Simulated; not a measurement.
# CHFGe (triplet): PBE, r2SCAN, PBE0, B3LYP, wB97M-V, B2PLYP over vertical spin and charge gaps, cc-pVDZ

How well do these functionals follow the top wave-function level for CHFGe (triplet) over vertical spin and charge gaps?

Method: cc-pVDZ, all electrons in the functionals, frozen cores in the correlation of double hybrids and RPA; program: unnamed code, Gaussian basis.

To be run: PBE, r2SCAN, PBE0, B3LYP, wB97M-V, B2PLYP, at charge 0, triplet; charge 0, singlet; charge 0, quintet; charge 1, doublet; charge 1, quartet.

9 further runs of the same task are left out: 2 for a known fault of the program, 1 that didn't finish, 6 set aside as unsound or not needed. Runs told in other sessions of the task aren't counted.

## Step 1: The system

The geometry is a PBE0/def2-TZVP stationary point (not a proven minimum). No spin-orbit coupling is included. The filled d shell of Ge may be among the frozen orbitals whatever the setting's name suggests.

4 atoms, charge 0, spin multiplicity 3.

Atoms are counted from 1 here; the program's logs count them from 0.

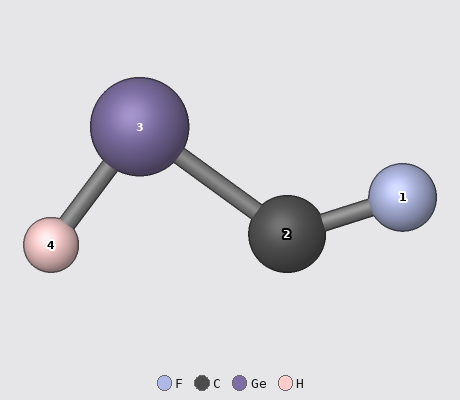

The geometry (fluorine light blue, carbon dark grey, germanium purple, hydrogen pink); atoms are numbered from 1 in the order of the file.

No dispersion term is added; wB97M-V holds VV10 nonlocal correlation. B3LYP takes the VWN-RPA correlation.

The geometry shown and the zero of energy belong to the point charge 0, triplet. The yardstick, UCCSD(T), and other wave-function levels (R restricted, U unrestricted, valence and pair active spaces) come from earlier runs.

## Step 2: PBE, charge 0, triplet

in.yaml reads:

```yaml
crystal:
  periodic: [false, false, false]
  atoms:
    - {symbol: F, position_ang: [0.000000, -0.178389, 2.174912]}
    - {symbol: C, position_ang: [0.000000, 0.564387, 1.112124]}
    - {symbol: Ge, position_ang: [0.000000, -0.066466, -0.735166]}
    - {symbol: H, position_ang: [0.000000, 1.427192, -1.264730]}
basis:
  gaussian: {orbitals: cc-pVDZ}
magnetization: {spin_polarized: true, initial_magnetization: 2}
hamiltonian: {xc: {name: PBE}}
output: {orbitals: {seedname: orbitals}}
```

Started as:

```bash
$ dft run in.yaml --threads 1 --pin off --events-out ev --progress --plain --max-ram 2560MiB --backend cpu
```

What it wrote (excerpt; [...] marks lines left out):

```text
Functional definition: PBE
  name "PBE"
  cite "Perdew, Burke & Ernzerhof, Phys. Rev. Lett. 77, 3865 (1996) doi:10.1103/PhysRevLett.77.3865"
  parent pbe
[...]
749 factors; their error is unknown
[...]
mean field -60271.01941867 eV, -2214.9191104718 hartree, gradient 2.5e-5 eV, S^2 2.004219; 3 other end points of the search recorded, 0 dependent functions left out
reference -60271.01944342 eV, -2214.9191113814 hartree; 25, 23 occupied and 35, 37 virtual orbitals, 749 factors
Total energy: -60271.01944342 eV, -2214.9191113814 hartree
```

Wall time 2.3 s (1 thread of AMD EPYC 7R13, shared host).

From the report: ⟨S²⟩ of the determinant 2.004 (pure triplet: 2.00).

## Step 3: PBE, charge 0, singlet

in.yaml, as its differences from that of step 2:

```diff
@@ -9,3 +9,3 @@
   gaussian: {orbitals: cc-pVDZ}
-magnetization: {spin_polarized: true, initial_magnetization: 2}
+magnetization: {spin_polarized: true, initial_magnetization: 0}
 hamiltonian: {xc: {name: PBE}}
```

Same command.

What it wrote (excerpt; [...] marks lines left out):

```text
Functional definition: PBE
  name "PBE"
  cite "Perdew, Burke & Ernzerhof, Phys. Rev. Lett. 77, 3865 (1996) doi:10.1103/PhysRevLett.77.3865"
  parent pbe
[...]
749 factors; their error is unknown
[...]
mean field -60271.01416284 eV, -2214.9189173236 hartree, gradient 2.0e-5 eV, S^2 0.708201; 10 other end points of the search recorded, 0 dependent functions left out
reference -60271.01418700 eV, -2214.9189182116 hartree; 24, 24 occupied and 36, 36 virtual orbitals, 749 factors
Total energy: -60271.01418700 eV, -2214.9189182116 hartree
```

It took 6 s on 1 thread of AMD EPYC 7R13, shared host.

From the report: ⟨S²⟩ of the determinant 0.708 (pure singlet: 0.00). The determinant of PBE (⟨S²⟩ 0.71) is far from a pure spin state, so its energy mixes those of several spin states; that is harmless only where they are near-degenerate.

From charge 0, triplet: +0.5 kJ/mol.

## Step 4: PBE, charge 0, quintet

in.yaml, as its differences from that of step 3:

```diff
@@ -9,3 +9,3 @@
   gaussian: {orbitals: cc-pVDZ}
-magnetization: {spin_polarized: true, initial_magnetization: 0}
+magnetization: {spin_polarized: true, initial_magnetization: 4}
 hamiltonian: {xc: {name: PBE}}
```

Same command.

What it wrote (excerpt; [...] marks lines left out):

```text
Functional definition: PBE
  name "PBE"
  cite "Perdew, Burke & Ernzerhof, Phys. Rev. Lett. 77, 3865 (1996) doi:10.1103/PhysRevLett.77.3865"
  parent pbe
[...]
749 factors; their error is unknown
[...]
mean field -60267.57549541 eV, -2214.7925486264 hartree, gradient 6.4e-6 eV, S^2 6.004240; 0 other end points of the search recorded, 0 dependent functions left out
reference -60267.57552231 eV, -2214.7925496151 hartree; 26, 22 occupied and 34, 38 virtual orbitals, 749 factors
Total energy: -60267.57552231 eV, -2214.7925496151 hartree
```

It took 1.1 s on 1 thread of AMD EPYC 7R13, shared host.

From the report: ⟨S²⟩ of the determinant 6.004 (pure quintet: 6.00).

From charge 0, triplet: +332.3 kJ/mol.

## Step 5: PBE, charge 1, doublet

in.yaml, as its differences from that of step 4:

```diff
@@ -9,3 +9,4 @@
   gaussian: {orbitals: cc-pVDZ}
-magnetization: {spin_polarized: true, initial_magnetization: 4}
+total_charge: 1
+magnetization: {spin_polarized: true, initial_magnetization: 1}
 hamiltonian: {xc: {name: PBE}}
```

Launched as before.

What it wrote (excerpt; [...] marks lines left out):

```text
Functional definition: PBE
  name "PBE"
  cite "Perdew, Burke & Ernzerhof, Phys. Rev. Lett. 77, 3865 (1996) doi:10.1103/PhysRevLett.77.3865"
  parent pbe
[...]
749 factors; their error is unknown
[...]
mean field -60262.74237068 eV, -2214.6149345686 hartree, gradient 2.8e-5 eV, S^2 0.773368; 6 other end points of the search recorded, 0 dependent functions left out
reference -60262.74239618 eV, -2214.6149355057 hartree; 24, 23 occupied and 36, 37 virtual orbitals, 749 factors
Total energy: -60262.74239618 eV, -2214.6149355057 hartree
```

Run time: 3.1 s. Hardware: 1 thread of AMD EPYC 7R13, shared host.

From the report: ⟨S²⟩ of the determinant 0.773 (pure doublet: 0.75).

From charge 0, triplet: +798.6 kJ/mol.

## Step 6: PBE, charge 1, quartet

in.yaml, as its differences from that of step 5:

```diff
@@ -10,3 +10,3 @@
 total_charge: 1
-magnetization: {spin_polarized: true, initial_magnetization: 1}
+magnetization: {spin_polarized: true, initial_magnetization: 3}
 hamiltonian: {xc: {name: PBE}}
```

Launched as before.

What it wrote (excerpt; [...] marks lines left out):

```text
Functional definition: PBE
  name "PBE"
  cite "Perdew, Burke & Ernzerhof, Phys. Rev. Lett. 77, 3865 (1996) doi:10.1103/PhysRevLett.77.3865"
  parent pbe
[...]
749 factors; their error is unknown
[...]
mean field -60261.28270491 eV, -2214.5612928410 hartree, gradient 2.2e-5 eV, S^2 3.755147; 0 other end points of the search recorded, 0 dependent functions left out
reference -60261.28273312 eV, -2214.5612938775 hartree; 25, 22 occupied and 35, 38 virtual orbitals, 749 factors
Total energy: -60261.28273312 eV, -2214.5612938775 hartree
```

It took 1.2 s on 1 thread of AMD EPYC 7R13, shared host.

From the report: ⟨S²⟩ of the determinant 3.755 (pure quartet: 3.75).

From charge 0, triplet: +939.4 kJ/mol.

## Step 7: r2SCAN, charge 0, triplet

in.yaml, as its differences from that of step 6:

```diff
@@ -9,5 +9,4 @@
   gaussian: {orbitals: cc-pVDZ}
-total_charge: 1
-magnetization: {spin_polarized: true, initial_magnetization: 3}
-hamiltonian: {xc: {name: PBE}}
-output: {orbitals: {seedname: orbitals}}
+magnetization: {spin_polarized: true, initial_magnetization: 2}
+hamiltonian: {xc: {name: r2SCAN}}
+output: {forces: true}
```

Same command.

What it wrote:

```text
Functional definition: r2SCAN
  name "r2SCAN"
  cite "Furness, Kaplan, Ning, Perdew & Sun, J. Phys. Chem. Lett. 11, 8208 (2020) doi:10.1021/acs.jpclett.0c02405"
  cite "Furness, Kaplan, Ning, Perdew & Sun, J. Phys. Chem. Lett. 11, 9248 (2020) doi:10.1021/acs.jpclett.0c03077"
  parent r2scan
  parameter k0 = 0.174
  parameter k1 = 0.065
  parameter a1 = 4.9479
  exchange = r2scan_x(k0 = k0, k1 = k1, a1 = a1)
  correlation = r2scan_c
749 factors; their error is unknown
mean field evaluation 1: about -60280.0181 eV, gradient 1.5e1 eV
mean field evaluation 2: about -60275.9159 eV, gradient 2.7e1 eV
mean field evaluation 4: about -60281.3651 eV, gradient 2.3e0 eV
mean field evaluation 8: about -60281.4054 eV, gradient 1.5e-1 eV
mean field evaluation 16: about -60281.3872 eV, gradient 5.0e-5 eV
mean field -60281.38722835 eV, -2215.3001204501 hartree, gradient 5.0e-5 eV, S^2 2.009723; 1 other end points of the search recorded, 0 dependent functions left out
the calculation of the forces begins
reference -60281.38723665 eV, -2215.3001207552 hartree; 25, 23 occupied and 35, 37 virtual orbitals, 749 factors
Total energy: -60281.38723665 eV, -2215.3001207552 hartree
Atom 0 at     0.000000    -0.178389     2.174912 Å, force    -0.000000    -0.406432     0.519095 eV/Å
Atom 1 at     0.000000     0.564387     1.112124 Å, force     0.000000     0.468136    -0.408198 eV/Å
Atom 2 at     0.000000    -0.066466    -0.735166 Å, force     0.000000    -0.100121    -0.095699 eV/Å
Atom 3 at     0.000000     1.427192    -1.264730 Å, force    -0.000000     0.038417    -0.015197 eV/Å
Dipole moment:    -0.000000    -0.057363    -0.023754 e Å
```

It took 3.4 s on 1 thread of AMD EPYC 7R13, shared host.

From the report: ⟨S²⟩ of the determinant 2.010 (pure triplet: 2.00).

## Step 8: r2SCAN, charge 0, singlet

in.yaml, as its differences from that of step 7:

```diff
@@ -9,3 +9,3 @@
   gaussian: {orbitals: cc-pVDZ}
-magnetization: {spin_polarized: true, initial_magnetization: 2}
+magnetization: {spin_polarized: true, initial_magnetization: 0}
 hamiltonian: {xc: {name: r2SCAN}}
```

The command is unchanged.

What it wrote:

```text
Functional definition: r2SCAN
  name "r2SCAN"
  cite "Furness, Kaplan, Ning, Perdew & Sun, J. Phys. Chem. Lett. 11, 8208 (2020) doi:10.1021/acs.jpclett.0c02405"
  cite "Furness, Kaplan, Ning, Perdew & Sun, J. Phys. Chem. Lett. 11, 9248 (2020) doi:10.1021/acs.jpclett.0c03077"
  parent r2scan
  parameter k0 = 0.174
  parameter k1 = 0.065
  parameter a1 = 4.9479
  exchange = r2scan_x(k0 = k0, k1 = k1, a1 = a1)
  correlation = r2scan_c
749 factors; their error is unknown
mean field evaluation 1: about -60279.3897 eV, gradient 1.6e1 eV
mean field evaluation 2: about -60264.1307 eV, gradient 4.3e1 eV
mean field evaluation 4: about -60280.2544 eV, gradient 9.6e0 eV
mean field evaluation 8: about -60280.9514 eV, gradient 3.3e-1 eV
mean field evaluation 16: about -60280.9370 eV, gradient 4.3e-5 eV
mean field evaluation 32: about -60278.9344 eV, gradient 1.6e1 eV
mean field evaluation 64: about -60276.5290 eV, gradient 1.4e1 eV
mean field evaluation 96: about -60280.8866 eV, gradient 9.8e-1 eV
mean field evaluation 128: about -60281.1926 eV, gradient 1.5e0 eV
mean field -60281.30763540 eV, -2215.2971954629 hartree, gradient 8.6e-6 eV, S^2 0.892207; 11 other end points of the search recorded, 0 dependent functions left out
the calculation of the forces begins
reference -60281.30764358 eV, -2215.2971957637 hartree; 24, 24 occupied and 36, 36 virtual orbitals, 749 factors
Total energy: -60281.30764358 eV, -2215.2971957637 hartree
Atom 0 at     0.000000    -0.178389     2.174912 Å, force     0.000001     0.111328     0.624682 eV/Å
Atom 1 at     0.000000     0.564387     1.112124 Å, force    -0.000001    -0.832958    -1.185080 eV/Å
Atom 2 at     0.000000    -0.066466    -0.735166 Å, force    -0.000000     0.840791     0.784084 eV/Å
Atom 3 at     0.000000     1.427192    -1.264730 Å, force     0.000000    -0.119161    -0.223686 eV/Å
Dipole moment:     0.000000    -0.099832    -0.062371 e Å
```

Run time: 23 s. Hardware: 1 thread of AMD EPYC 7R13, shared host.

From the report: ⟨S²⟩ of the determinant 0.892 (pure singlet: 0.00). The determinant of r2SCAN (⟨S²⟩ 0.89) is far from a pure spin state, so its energy mixes those of several spin states; that is harmless only where they are near-degenerate.

From charge 0, triplet: +7.7 kJ/mol.

## Step 9: r2SCAN, charge 0, quintet

in.yaml, as its differences from that of step 8:

```diff
@@ -9,3 +9,3 @@
   gaussian: {orbitals: cc-pVDZ}
-magnetization: {spin_polarized: true, initial_magnetization: 0}
+magnetization: {spin_polarized: true, initial_magnetization: 4}
 hamiltonian: {xc: {name: r2SCAN}}
```

The command is unchanged.

What it wrote:

```text
Functional definition: r2SCAN
  name "r2SCAN"
  cite "Furness, Kaplan, Ning, Perdew & Sun, J. Phys. Chem. Lett. 11, 8208 (2020) doi:10.1021/acs.jpclett.0c02405"
  cite "Furness, Kaplan, Ning, Perdew & Sun, J. Phys. Chem. Lett. 11, 9248 (2020) doi:10.1021/acs.jpclett.0c03077"
  parent r2scan
  parameter k0 = 0.174
  parameter k1 = 0.065
  parameter a1 = 4.9479
  exchange = r2scan_x(k0 = k0, k1 = k1, a1 = a1)
  correlation = r2scan_c
749 factors; their error is unknown
mean field evaluation 1: about -60276.2264 eV, gradient 1.8e1 eV
mean field evaluation 2: about -60274.0802 eV, gradient 2.7e1 eV
mean field evaluation 4: about -60278.2651 eV, gradient 2.5e0 eV
mean field evaluation 8: about -60278.2892 eV, gradient 4.3e-2 eV
mean field evaluation 16: about -60278.2701 eV, gradient 2.9e-4 eV
mean field -60278.27013420 eV, -2215.1855693529 hartree, gradient 5.5e-6 eV, S^2 6.009209; 0 other end points of the search recorded, 0 dependent functions left out
the calculation of the forces begins
reference -60278.27014307 eV, -2215.1855696790 hartree; 26, 22 occupied and 34, 38 virtual orbitals, 749 factors
Total energy: -60278.27014307 eV, -2215.1855696790 hartree
Atom 0 at     0.000000    -0.178389     2.174912 Å, force    -0.000000    -1.019733     1.455588 eV/Å
Atom 1 at     0.000000     0.564387     1.112124 Å, force     0.000000     0.820273     0.393700 eV/Å
Atom 2 at     0.000000    -0.066466    -0.735166 Å, force     0.000000     0.950233    -1.086001 eV/Å
Atom 3 at     0.000000     1.427192    -1.264730 Å, force    -0.000000    -0.750774    -0.763287 eV/Å
Dipole moment:    -0.000000    -0.094422    -0.196537 e Å
```

It took 3.5 s on 1 thread of AMD EPYC 7R13, shared host.

From the report: ⟨S²⟩ of the determinant 6.009 (pure quintet: 6.00).

From charge 0, triplet: +300.8 kJ/mol.

## Step 10: r2SCAN, charge 1, doublet

in.yaml, as its differences from that of step 9:

```diff
@@ -9,4 +9,4 @@
   gaussian: {orbitals: cc-pVDZ}
-magnetization: {spin_polarized: true, initial_magnetization: 4}
+total_charge: 1
+magnetization: {spin_polarized: true, initial_magnetization: 1}
 hamiltonian: {xc: {name: r2SCAN}}
-output: {forces: true}
```

Same command.

What it wrote (excerpt; [...] marks lines left out):

```text
Functional definition: r2SCAN
  name "r2SCAN"
  cite "Furness, Kaplan, Ning, Perdew & Sun, J. Phys. Chem. Lett. 11, 8208 (2020) doi:10.1021/acs.jpclett.0c02405"
  cite "Furness, Kaplan, Ning, Perdew & Sun, J. Phys. Chem. Lett. 11, 9248 (2020) doi:10.1021/acs.jpclett.0c03077"
  parent r2scan
[...]
749 factors; their error is unknown
[...]
mean field -60272.81949196 eV, -2214.9852619451 hartree, gradient 1.1e-5 eV, S^2 0.887467; 7 other end points of the search recorded, 0 dependent functions left out
reference -60272.81950053 eV, -2214.9852622602 hartree; 24, 23 occupied and 36, 37 virtual orbitals, 749 factors
Total energy: -60272.81950053 eV, -2214.9852622602 hartree
```

Wall time 14 s (1 thread of AMD EPYC 7R13, shared host).

From the report: ⟨S²⟩ of the determinant 0.887 (pure doublet: 0.75).

From charge 0, triplet: +826.7 kJ/mol.

## Step 11: r2SCAN, charge 1, quartet

in.yaml, as its differences from that of step 10:

```diff
@@ -10,3 +10,3 @@
 total_charge: 1
-magnetization: {spin_polarized: true, initial_magnetization: 1}
+magnetization: {spin_polarized: true, initial_magnetization: 3}
 hamiltonian: {xc: {name: r2SCAN}}
```

Launched as before.

What it wrote (excerpt; [...] marks lines left out):

```text
Functional definition: r2SCAN
  name "r2SCAN"
  cite "Furness, Kaplan, Ning, Perdew & Sun, J. Phys. Chem. Lett. 11, 8208 (2020) doi:10.1021/acs.jpclett.0c02405"
  cite "Furness, Kaplan, Ning, Perdew & Sun, J. Phys. Chem. Lett. 11, 9248 (2020) doi:10.1021/acs.jpclett.0c03077"
  parent r2scan
[...]
749 factors; their error is unknown
[...]
mean field -60271.63635550 eV, -2214.9417824821 hartree, gradient 4.4e-5 eV, S^2 3.761071; 0 other end points of the search recorded, 0 dependent functions left out
reference -60271.63636456 eV, -2214.9417828152 hartree; 25, 22 occupied and 35, 38 virtual orbitals, 749 factors
Total energy: -60271.63636456 eV, -2214.9417828152 hartree
```

Wall time 2.8 s (1 thread of AMD EPYC 7R13, shared host).

From the report: ⟨S²⟩ of the determinant 3.761 (pure quartet: 3.75).

From charge 0, triplet: +940.8 kJ/mol.

## Step 12: PBE0, charge 0, triplet

in.yaml, as its differences from that of step 11:

```diff
@@ -9,4 +9,4 @@
   gaussian: {orbitals: cc-pVDZ}
-total_charge: 1
-magnetization: {spin_polarized: true, initial_magnetization: 3}
-hamiltonian: {xc: {name: r2SCAN}}
+magnetization: {spin_polarized: true, initial_magnetization: 2}
+hamiltonian: {xc: {name: PBE0}}
+output: {forces: true, orbitals: {seedname: orbitals}}
```

The command is unchanged.

What it wrote:

```text
Functional definition: PBE0
  name "PBE0"
  cite "Adamo & Barone, J. Chem. Phys. 110, 6158 (1999) doi:10.1063/1.478522"
  cite "Perdew, Burke & Ernzerhof, Phys. Rev. Lett. 77, 3865 (1996) doi:10.1103/PhysRevLett.77.3865"
  parent pbe
  parameter a = 0.25
  parameter kappa = 0.804
  parameter beta = 0.06672455060314922
  exchange = (1 - a)*pbe_x(kappa = kappa, mu = beta*pi^2/3) + a*exact_x
  correlation = pbe_c(beta = beta)
632 factors; integrals over basis functions are off by at most 1.1e-3 eV
mean field evaluation 1: about -60271.3423 eV, gradient 1.2e1 eV
mean field evaluation 2: about -60270.4413 eV, gradient 1.6e1 eV
mean field evaluation 4: about -60272.2978 eV, gradient 8.7e-1 eV
mean field evaluation 8: about -60272.3602 eV, gradient 2.6e-1 eV
mean field evaluation 16: about -60272.3614 eV, gradient 5.1e-4 eV
mean field -60272.36138608 eV, -2214.9684268647 hartree, gradient 1.1e-5 eV, S^2 2.007029; 1 other end points of the search recorded, 0 dependent functions left out
the calculation of the forces begins
reference -60272.36140476 eV, -2214.9684275509 hartree; 25, 23 occupied and 35, 37 virtual orbitals, 632 factors
Total energy: -60272.36140476 eV, -2214.9684275509 hartree
Atom 0 at     0.000000    -0.178389     2.174912 Å, force     0.000000    -0.183073     0.228369 eV/Å
Atom 1 at     0.000000     0.564387     1.112124 Å, force    -0.000000     0.215203    -0.165810 eV/Å
Atom 2 at     0.000000    -0.066466    -0.735166 Å, force    -0.000000    -0.100948    -0.034776 eV/Å
Atom 3 at     0.000000     1.427192    -1.264730 Å, force     0.000000     0.068818    -0.027782 eV/Å
Dipole moment:    -0.000000    -0.060858    -0.063455 e Å
```

It took 2.5 s on 1 thread of AMD EPYC 7R13, shared host.

From the report: ⟨S²⟩ of the determinant 2.007 (pure triplet: 2.00).

Orbitals, density, ELF and potential are computed afterwards from the orbital file.

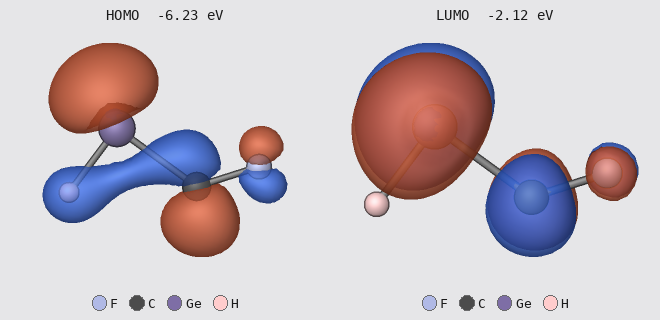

PBE0/cc-pVDZ orbitals (alpha spin) near the gap, drawn at the value that encloses 70 % of each; the two colours are the two signs.

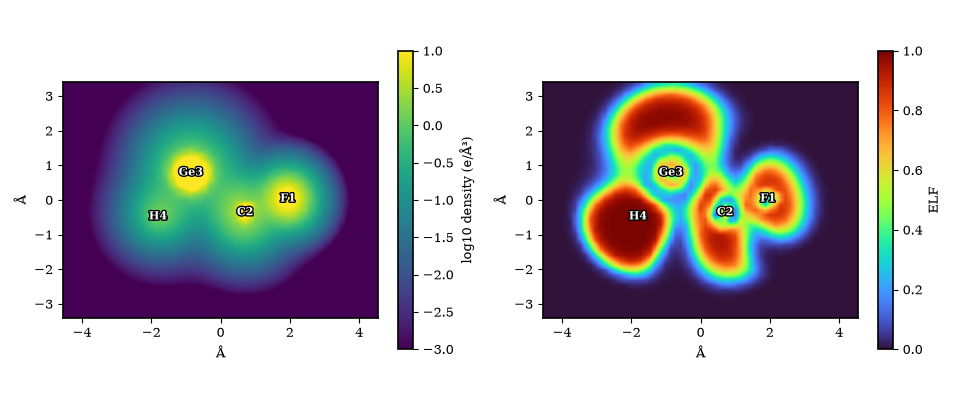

Density (left) and ELF (right) in a plane through or near 4 of the atoms.

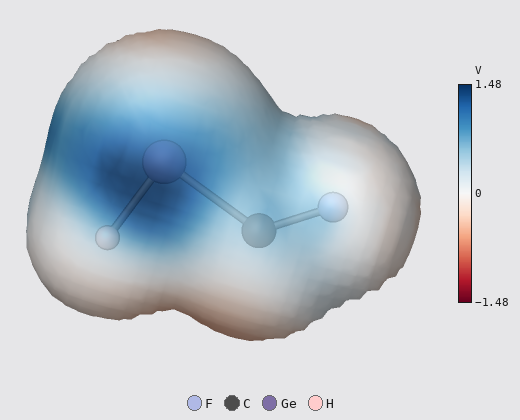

Electrostatic potential on the surface of density 0.002 e/bohr³; red is low, blue high. It runs from -0.47 V near C2 to 1.48 V near Ge3.

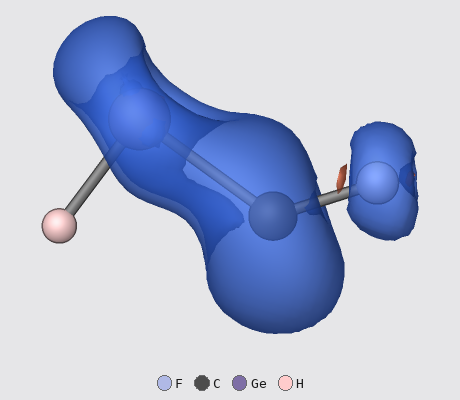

Spin density at ±0.04 e/Å³ (alpha excess blue, beta excess red).

## Step 13: PBE0, charge 0, singlet

in.yaml, as its differences from that of step 12:

```diff
@@ -9,3 +9,3 @@
   gaussian: {orbitals: cc-pVDZ}
-magnetization: {spin_polarized: true, initial_magnetization: 2}
+magnetization: {spin_polarized: true, initial_magnetization: 0}
 hamiltonian: {xc: {name: PBE0}}
```

Launched as before.

What it wrote:

```text
Functional definition: PBE0
  name "PBE0"
  cite "Adamo & Barone, J. Chem. Phys. 110, 6158 (1999) doi:10.1063/1.478522"
  cite "Perdew, Burke & Ernzerhof, Phys. Rev. Lett. 77, 3865 (1996) doi:10.1103/PhysRevLett.77.3865"
  parent pbe
  parameter a = 0.25
  parameter kappa = 0.804
  parameter beta = 0.06672455060314922
  exchange = (1 - a)*pbe_x(kappa = kappa, mu = beta*pi^2/3) + a*exact_x
  correlation = pbe_c(beta = beta)
632 factors; integrals over basis functions are off by at most 1.1e-3 eV
mean field evaluation 1: about -60270.7333 eV, gradient 1.4e1 eV
mean field evaluation 2: about -60264.9342 eV, gradient 3.0e1 eV
mean field evaluation 4: about -60271.7591 eV, gradient 1.2e0 eV
mean field evaluation 8: about -60271.8140 eV, gradient 8.5e-2 eV
mean field evaluation 16: about -60271.8141 eV, gradient 5.0e-5 eV
mean field evaluation 32: about -60272.2232 eV, gradient 1.3e-5 eV
mean field evaluation 64: about -60271.8173 eV, gradient 1.0e-3 eV
mean field -60272.22319760 eV, -2214.9633485317 hartree, gradient 5.0e-6 eV, S^2 0.928788; 6 other end points of the search recorded, 0 dependent functions left out
the calculation of the forces begins
reference -60272.22321565 eV, -2214.9633491951 hartree; 24, 24 occupied and 36, 36 virtual orbitals, 632 factors
Total energy: -60272.22321565 eV, -2214.9633491951 hartree
Atom 0 at     0.000000    -0.178389     2.174912 Å, force    -0.000000     0.273835     0.317602 eV/Å
Atom 1 at     0.000000     0.564387     1.112124 Å, force     0.000000    -0.934818    -0.861964 eV/Å
Atom 2 at     0.000000    -0.066466    -0.735166 Å, force     0.000001     0.732793     0.753682 eV/Å
Atom 3 at     0.000000     1.427192    -1.264730 Å, force    -0.000000    -0.071810    -0.209319 eV/Å
Dipole moment:    -0.000000    -0.102927    -0.100728 e Å
```

It took 9 s on 1 thread of AMD EPYC 7R13, shared host.

From the report: ⟨S²⟩ of the determinant 0.929 (pure singlet: 0.00). The determinant of PBE0 (⟨S²⟩ 0.93) is far from a pure spin state, so its energy mixes those of several spin states; that is harmless only where they are near-degenerate.

From charge 0, triplet: +13.3 kJ/mol.

(Continued in part 2 of 3.)
